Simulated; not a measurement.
K$_{2}$S: single-point calculation

System: K$_{2}$S (I4/mmm, 3 atoms in the cell).
Method: DFT, PBEsol, all-electron LAPW, scalar-relativistic; levels at fixed fractional wave vectors of a strained or displaced cell, no spin polarisation.

The structure derives from an entry of the Crystallography Open Database. It belongs to a series of runs on one base structure; here: film at in-plane strain +0.02.

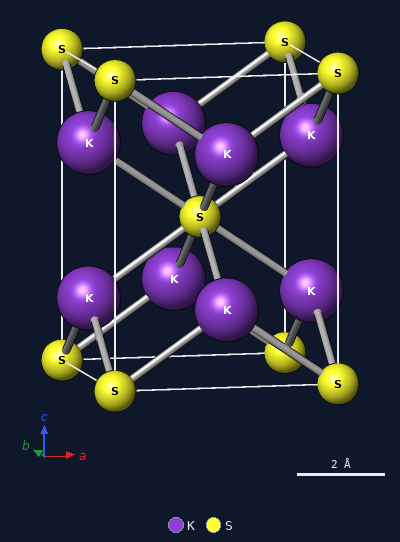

Fig. 1: The structure as given in the input (ball-and-stick view of the cell 2 times as large as that of the calculation, set on its symmetry axes, seen slightly off an axis).

### Input
```yaml
crystal:
  lattice:
    - [3.741268854, 3.741268854, 0.0]
    - [-3.741268854, 3.741268854, 0.0]
    - [0.0, 3.741268854, 3.62389571349]
  atoms:
    - { symbol: K, position: [0.25, 0.75, 0.5] }
    - { symbol: K, position: [0.75, 0.25, 0.5] }
    - { symbol: S, position: [0.0, 0.0, 0.0] }
kpoints:
  mp_grid: { grid: [6, 6, 6] }
scf:
  occupations: { method: fixed }
  convergence: { dr2_threshold: 1.0e-10 }
hamiltonian:
  xc: pbesol
  pseudopotentials: { kind: all_electron, lapw: { basis_error: 0.0005 } }
output:
  forces: true
  stress: true
  eigenstates:
    kpoints:
      - [0.0, 0.0, 0.0]
      - [-0.5, 0.5, 0.0]
      - [-0.5, -0.5, -0.5]
      - [0.0, 0.0, -0.5]
      - [0.0, -0.5, -0.5]
      - [0.0, 0.5, 0.0]
      - [-0.5, 0.0, 0.0]
      - [-0.5, 0.0, -0.5]
  eigenvalues: true
```

Launch command:
```bash
dft run input.yaml --threads 1 --pin off --max-ram 3072MiB --backend cpu --events-out ev --progress --plain --runs-dir out
```

### What the program printed
```
LAPW: plane waves up to 6.085 Å⁻¹, error target 5.0e-4 eV per atom; small_component_spin mean_spin; S in spheres of 1.554 Å, 14 of its electrons in bands, Dirac shells []; K in spheres of 1.653 Å, 9 of its electrons in bands, Dirac shells [] (how accurate: hamiltonian.pseudopotentials.lapw.basis_error, Limitations)
Engine: dft, x86_64-unknown-linux-gnu
Pseudopotentials: kind: all_electron
Pseudopotential: K, LAPW, valence charge 9, lapw/all_electron/scalar/gaussian/K, Koelling and Harmon's equation, gaussian nucleus
Pseudopotential: S, LAPW, valence charge 14, lapw/all_electron/scalar/gaussian/S, Koelling and Harmon's equation, gaussian nucleus
Functional definition: PBEsol
  exchange = pbesol_x
  correlation = pbesol_c
davidson cushion auto → on  (no smearing: the cushion is to keep the highest requested band from converging to the state above it; pin scf.eigensolver.cushion to override)
Crystal: 3 atoms, lattice volume = 101.448 Å³
Basis set: ecut = 141.05602271273992 eV, 371 PW (Γ), exchange–correlation at level 2
Bands: 20, of which v1, the nominal top of the filled ones, is band 16 counted from 1 (15 counted from 0)
Symmetry: 16 space group operations
Space group: I4/mmm (ITA 139), of the structure as read, at distance tolerance 4.7e-5 Å
k-points: 30 of 216
Non-local potential: K, projectors of the file, none
Non-local potential: S, projectors of the file, none
Initial density: superposition of atomic densities (chi_scale 0.1, normalization cell, long waves kept (reshape's long-wave potential 0.00 eV rms))
Initial wavefunctions: plane waves of lowest kinetic energy (no species holds an atomic orbital)
Functional: x = pbesol(κ = 0.804, μ = 0.12345679012345678), c = pbesol(β = 0.046)
iter 1 solved again at ethr=8.92e-3 eV; its pass at ethr=1.00e-1 eV (dr2=2.85e0 eV) is discarded
SCF iter   1: F=—  HF=-43575.820724 eV  |F-HF|=—  |Δ(HF+E_count)|=         —  Δρ=2.87e-2  dr2=2.85e0  ethr=8.92e-3  ⟨swp⟩=2.1  Hψ=4086  notcnv=0
preconditioner: auto → none  [insulator: Δε(μ)=3.818 eV  Ē_g=14.075 eV  n_scr=14 (ndim 8)  ℏωp=16.5 eV  f_vac=0.000  ε∞_Penn≈2.4]
iter 2 solved again at ethr=1.85e-4 eV; its pass at ethr=8.91e-3 eV (dr2=5.92e-2 eV) is discarded
SCF iter   2: F=—  HF=-43574.660941 eV  |F-HF|=—  |Δ(HF+E_count)|=    1.16e0  Δρ=7.03e-3  dr2=5.91e-2  ethr=1.85e-4  ⟨swp⟩=3.0  Hψ=3479  notcnv=0  defer=3
SCF iter   3: F=—  HF=-43574.491089 eV  |F-HF|=—  |Δ(HF+E_count)|=   1.70e-1  Δρ=4.46e-3  dr2=7.28e-2  ethr=1.85e-4  ⟨swp⟩=3.6  Hψ=2269  notcnv=0
SCF iter   4: F=—  HF=-43574.491989 eV  |F-HF|=—  |Δ(HF+E_count)|=         —  Δρ=5.12e-4  dr2=3.56e-4  ethr=1.85e-4  ⟨swp⟩=3.0  Hψ=2142  notcnv=0
the basis was enlarged: its passes take 359.3 KiB over the memory plan, 1 of 1 planned eigensolver slots
SCF iter   5: F=—  HF=-43574.492153 eV  |F-HF|=—  |Δ(HF+E_count)|=   1.64e-4  Δρ=1.27e-4  dr2=5.43e-5  ethr=1.11e-6  ⟨swp⟩=4.3  Hψ=2364  notcnv=0  defer=1
SCF iter   6: F=—  HF=-43574.492229 eV  |F-HF|=—  |Δ(HF+E_count)|=   7.62e-5  Δρ=1.73e-5  dr2=8.07e-7  ethr=1.70e-7  ⟨swp⟩=4.1  Hψ=2345  notcnv=0
SCF iter   7: F=—  HF=-43574.492232 eV  |F-HF|=—  |Δ(HF+E_count)|=   2.43e-6  Δρ=4.25e-6  dr2=4.50e-8  ethr=2.52e-9  ⟨swp⟩=4.8  Hψ=2436  notcnv=0
SCF iter   8: F=—  HF=-43574.492232 eV  |F-HF|=—  |Δ(HF+E_count)|=   1.19e-7  Δρ=3.43e-7  dr2=1.08e-10  ethr=1.41e-10  ⟨swp⟩=4.9  Hψ=2461  notcnv=0
SCF iter   9: F=-43574.492232 eV  HF=-43574.492232 eV  |F-HF|=0.00e0  |Δ(HF+E_count)|=  8.59e-10  Δρ=7.51e-8  dr2=1.61e-11  ethr=3.41e-12 (applied; sched 1.00e-12)  ⟨swp⟩=3.4  Hψ=2218  notcnv=0
SCF 1 converged in 9 iterations: F = -43574.492232 eV  dr2 = 1.61e-11
```

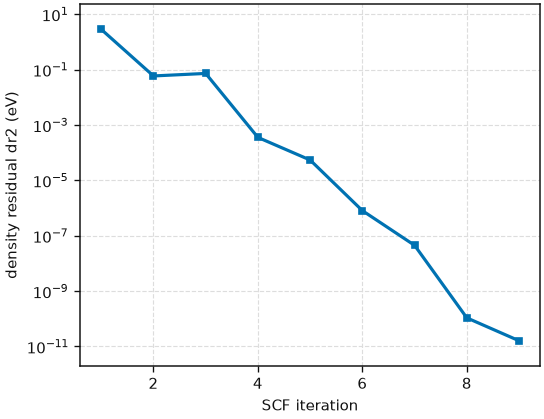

Fig. 2: Convergence of the self-consistent field: density residual dr2 against the SCF iteration. The residual falls almost steadily, with no more than small rises.

```
NSCF: frozen V_eff on 8 k-points
SCF converged after 9 iterations
Free energy (F): -43574.492232 eV
Harris-Foulkes:  -43574.492232 eV  (|F-HF|=0.00e0)
Internal energy: -43574.492232 eV  (E = F + TS)
E sigma→0 (E₀):  -43574.492232 eV
Fermi energy:    2.965496 eV
--- Per-component energies (eV) ---
  E_band       = -1482.174538
  E_kinetic    = 43838.555008
  E_xc         = -2457.290645
  E_electrostatic = -84955.756594  (all electrons and nuclei)
  E_smearing   = -0.000000  (= −TS)
  E_closure    = 0.000000  (closes the sum)
  E_atoms      = -43564.693474  (free atoms, spherical and without spin; not in F)
  Σ components = -43574.492232   (vs F -43574.492232, Δ=0.00e0)
  Basis errors (estimates in eV, not in F): energy 1.9e-4 per atom: plane waves 1.7e-4 (9.6e-5 summed), levels above the bands 0.0e0, relativity 6.5e-9, radial functions 2.3e-5, core shells 1.9e-7; eigenvalues (radial functions only) 2.2e-6; not estimated: angular momenta, meshes, grids; target (lapw.basis_error) 5.0e-4; muffin-tin radii S 1.554 Å, K 1.653 Å
--- Forces (eV/Å), atoms counted from 1 ---
  atom   1  K      0.00000000     0.00000000     0.00000000
  atom   2  K      0.00000000     0.00000000    -0.00000000
  atom   3  S     -0.00000000    -0.00000000     0.00000000
  max |Σ_I F_I| component: 9.86e-32 eV/Å
--- Stress (GPa, compression-positive) ---
       -0.775040      -0.000000       0.000000
       -0.000000      -0.775040       0.000000
        0.000000       0.000000      -0.018778
  P = ⅓ Tr σ = -0.5230 GPa (-5.230 kbar)
--- Band table (eV; the first three rows and the last of 30) ---
  k-point 0: bands = ["-199.3617", "-144.4179", "-144.4179", "-144.4170", "-26.0926", "-26.0066", "-9.8082", "-9.7306", "-9.7306", "-9.5195", "-9.5195", "-9.4941", "-6.6472", "2.7325", "2.7325", "2.7640", "5.2238", "8.2894", "8.4152", "10.2632"]
  k-point 1: bands = ["-199.3617", "-144.4179", "-144.4179", "-144.4170", "-26.0833", "-26.0152", "-9.7494", "-9.7494", "-9.7173", "-9.6326", "-9.5079", "-9.5079", "-6.5763", "2.5065", "2.7818", "2.7818", "5.9780", "8.2596", "8.5209", "10.2133"]
  k-point 2: bands = ["-199.3617", "-144.4179", "-144.4179", "-144.4170", "-26.0646", "-26.0324", "-9.8877", "-9.7866", "-9.7866", "-9.5298", "-9.4847", "-9.4847", "-6.4544", "2.2583", "2.8737", "2.8737", "6.7183", "8.3476", "8.7037", "9.1240"]
  k-point 29: bands = ["-199.3617", "-144.4179", "-144.4179", "-144.4170", "-26.0571", "-26.0393", "-9.9297", "-9.8116", "-9.7697", "-9.5666", "-9.4739", "-9.4537", "-6.3877", "2.3550", "2.7449", "2.9477", "6.5259", "8.3976", "8.9649", "9.7983"]
```

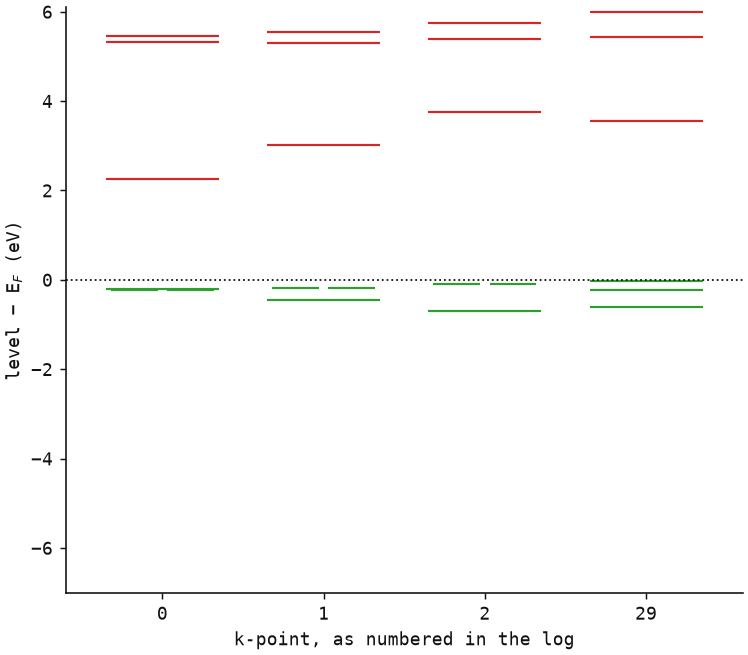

Fig. 3: Kohn–Sham levels near the Fermi level (dotted) at the few k-points that the log prints; levels within 0.02 eV of each other stand side by side. Among these points the highest filled and lowest empty levels are 2.28 eV apart; the gap on the full mesh, 2.26 eV, has an edge at a point that isn't printed.

### Summary

| quantity | value |
| --- | --- |
| outcome | converged |
| space group (tolerance 0.01 Å) | I4/mmm (139) |
| electrons in bands (core shells apart) | 32 |
| free energy | −43574.4922 eV |
| Fermi energy | 2.965 eV |
| gap on the k-point mesh | 2.26 eV |
| pressure | −0.52 GPa |
| largest force (length of the vector) | under 0.001 eV/Å |
| hardware | 1 thread of Intel Xeon (Granite Rapids), 64 GiB of memory available, shared host |
| wall time | 6.2 s |
| peak memory | 0.35 GiB |
